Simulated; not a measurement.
# FeS2 (Marcasite): what the settings do to the optical spectrum, part 2 of 2

Settings are changed, step by step, from a base run on FeS2 (Marcasite). The cell comes from an older database entry, whose edges can differ from later determinations, mostly by under a per cent.

DFT, PBE, plane-wave PAW, default files, scalar-relativistic, independent-particle optical response without local fields.

So far. Step 6 (Scissors of 1.6 eV): ε∞ goes from 20.6 to 13.8, the least direct gap goes from 1.17 to 2.77 eV, the onset goes from 1.17 to 2.77 eV and the main peak goes from 2.67 to 4.27 eV, at about the same cost.

The database entry behind the starting cell differs from later determinations by our own check (an axis about 0.6 % short against later determinations), so it need not match the best structure at ambient conditions.

### 7. Scissors of 2 eV

input.yaml

```yaml
crystal:
  lattice:
    - [4.44, 0.0, 0.0]
    - [0.0, 5.39, 0.0]
    - [0.0, 0.0, 3.37]
  atoms:
    - { symbol: Fe, position: [0.5, 0.5, 0.5] }
    - { symbol: Fe, position: [0.0, 0.0, 0.0] }
    - { symbol: S, position: [0.703, 0.125, 0.5] }
    - { symbol: S, position: [0.797, 0.625, 0.0] }
    - { symbol: S, position: [0.297, 0.875, 0.5] }
    - { symbol: S, position: [0.203, 0.375, 0.0] }
kpoints:
  mp_grid: { grid: [6, 5, 7] }
scf:
  occupations: { method: fixed }
hamiltonian:
  xc: pbe
  pseudopotentials: { kind: paw }
output:
  optics:
    e_range: [0, 14]
    de: 0.05
    sigma: 0.1
    scissors: 2.0
    nscf_kmesh: { grid: [8, 6, 10] }
    bands: { spectra_wanted_up_to: 14 }
```

On the command line:

```sh
$ dft run input.yaml --threads 4 --pin off --max-ram 8192MiB --backend cpu --events-out ev --progress --plain --runs-dir out
```

Numbers of over 12 decimals in the logs are rounded to 6 here.

The log of the run:

```text
[...]
Crystal: 6 atoms, lattice volume = 80.649 Å³
Basis set: ecut = 420 eV, 1587 PW (Γ)
Bands: 34, of which v1, the nominal top of the filled ones, is band 28 counted from 1 (27 counted from 0)
[...]
k-points: 48 of 210
[...]
SCF 1 converged in 12 iterations: F = -12572.405755 eV  dr2 = 4.65e-12
[...]
SCF converged after 12 iterations
Free energy (F): -12572.405755 eV
[...]
Fermi energy:    12.674831 eV
[...]
(head of the table of spectra)
# eps_inf(xx yy zz) = 13.703858 13.106156 11.834638
# eps_inf_bands = all
# eps_inf_summed_bands(xx yy zz) = 13.588880 12.997772 11.726521
# eps_inf_completed(xx yy zz) = 13.703858 13.106156 11.834638
# k_sum = mesh_cells
# eps2_relative_error = 0.0010
# eps_inf_relative_error = 0.0040
# f_sum_n_eff(xx yy zz) = 30.007542 30.269492 30.122984 of n_electrons = 56.000000
# f_sum_n_eff_momentum_only(xx yy zz) = 31.632022 31.739374 31.569286
# n_bands = 55
# n_bands_set_by = photon_energy
# valid_up_to_ev = 18.435488
# evaluated_top_ev = 108.350000
# all_electron_strengths = true
# band_completion = completed
# lanczos_steps = 8
# wanted_up_to_ev = 14.000000
# change_inside_cells = 0.0002 (estimated)
```

The job ended after 2.6 min (4 threads of AMD EPYC (Zen 3), shared host; peak memory 2.5 GiB; 8.5 min of CPU time).

Numbers from this step:

- electronic dielectric constant ε∞, mean over x, y and z (by symmetry where fewer were run): 12.88
- absorption onset, first axis (α over 10⁴ cm⁻¹, or the direct gap if that lies higher): 3.173 eV
- main peak of Im epsilon, first axis: 4.671 eV
- photocurrent from vertical transitions in a film 500 nm thick on a perfect mirror (two passes), AM1.5G, no front reflection, all carriers collected: 1.132 mA/cm²
- least direct gap on the mesh: 3.173 eV
- bands summed: 55
- spectra valid up to: 18.44 eV
- electrons in the f-sum: 30.01

The Im ε, E ∥ x has structure finer than the step of the table below, so its rows give means over 1 eV, whole bins alone (the curve runs from 0 to 14 eV). Peaks (eV: height): base run 1.4: 17.0, 2.6: 29.1; scissors of 2 eV 3.4: 17.0, 4.7: 29.1.

The runs together, line E ∥ x. The Im ε, E ∥ x by photon energy; means over each step:

```csv
photon energy (eV),base run,scissors of 2 eV
1,5.80,0
2,17.9,0
3,23.7,5.79
4,15.1,17.9
5,11.5,23.7
6,9.06,15.1
7,6.98,11.5
8,5.90,9.06
9,5.67,6.98
10,5.27,5.90
11,4.60,5.67
12,3.18,5.27
13,2.45,4.60
```

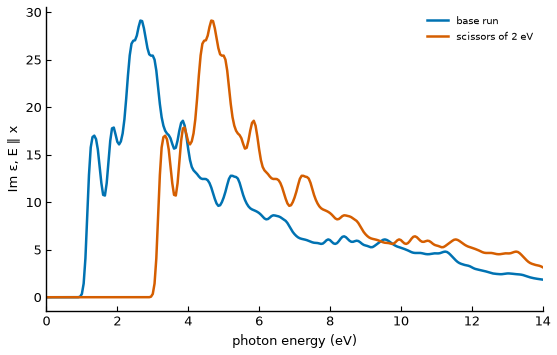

Im ε, E ∥ x against photon energy.

ε∞ goes from 20.6 to 12.9, the least direct gap goes from 1.17 to 3.17 eV, the onset goes from 1.17 to 3.17 eV and the main peak goes from 2.67 to 4.67 eV, at about the same cost.

### 8. Cost and result

Times are for 4 threads of AMD EPYC (Zen 3), shared host. The series side by side:

```csv
no.,run,"absorption onset, first axis (α over 10⁴ cm⁻¹, or the direct gap if that lies higher) (eV)","electronic dielectric constant ε∞, mean over x, y and z (by symmetry where fewer were run)","main peak of Im epsilon, first axis (eV)",time,memory (GiB)
1,spectrum,1.173,20.56,2.671,2.7 min,2.5
2,scissors of 0.4 eV,1.573,18.15,3.071,2.6 min,2.5
3,scissors of 0.8 eV,1.973,16.36,3.471,2.5 min,2.5
4,scissors of 1.2 eV,2.373,14.96,3.871,2.7 min,2.5
5,scissors of 1.6 eV,2.773,13.83,4.271,2.8 min,2.5
6,scissors of 2 eV,3.173,12.88,4.671,2.6 min,2.5
```

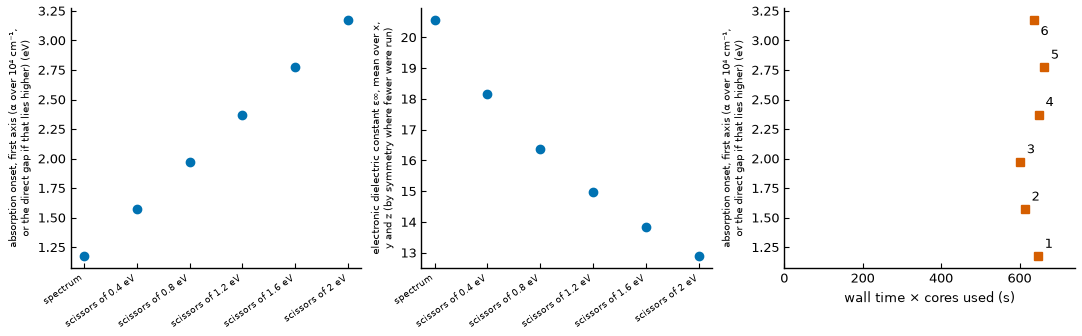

The series as plots; the last panel sets the first result against cost, with the runs numbered as in the table.

### 9. Results

```json
{
 "electronic dielectric constant ε∞, mean over x, y and z (by symmetry where fewer were run) (independent particles)": "20.6",
 "absorption onset, first axis (α over 10⁴ cm⁻¹, or the direct gap if that lies higher)": "1.17 eV",
 "main peak of Im epsilon, first axis": "2.67 eV",
 "photocurrent from vertical transitions in a film 500 nm thick on a perfect mirror (two passes), AM1.5G, no front reflection, all carriers collected": "41.3 mA/cm²"
}
```

What this shows: ε∞ moves most in “scissors of 2 eV” (-37 %), “scissors of 1.6 eV” (-33 %) and “scissors of 1.2 eV” (-27 %). Lines 0.1 eV wide carry a tail of absorption under the direct gap, past the threshold already at 1.03 eV. Across the runs of step 8 the absorption onset, first axis (α over 10⁴ cm⁻¹, or the direct gap if that lies higher) runs from 1.17 eV (spectrum) to 3.17 eV (scissors of 2 eV). Excitons and phonon-assisted transitions are missing, and so are local fields; PBE gaps are as a rule too small, which pulls the onset down and ε∞ up. In the base run ε includes the program's bounded estimate of what the bands above those summed add. The run has no spin polarisation; magnetic order or correlation, untested here, could change the spectrum.

[Logs are printed without paths, hosts, clocks, repeated set-up lines and the standing remarks that a program may print on its own settings, such as how far it seeks lower states.]

[Hosts, paths, dates, database ids (printed as entryN), source tags and the programs' standing remarks are cut or masked in the printed files.]
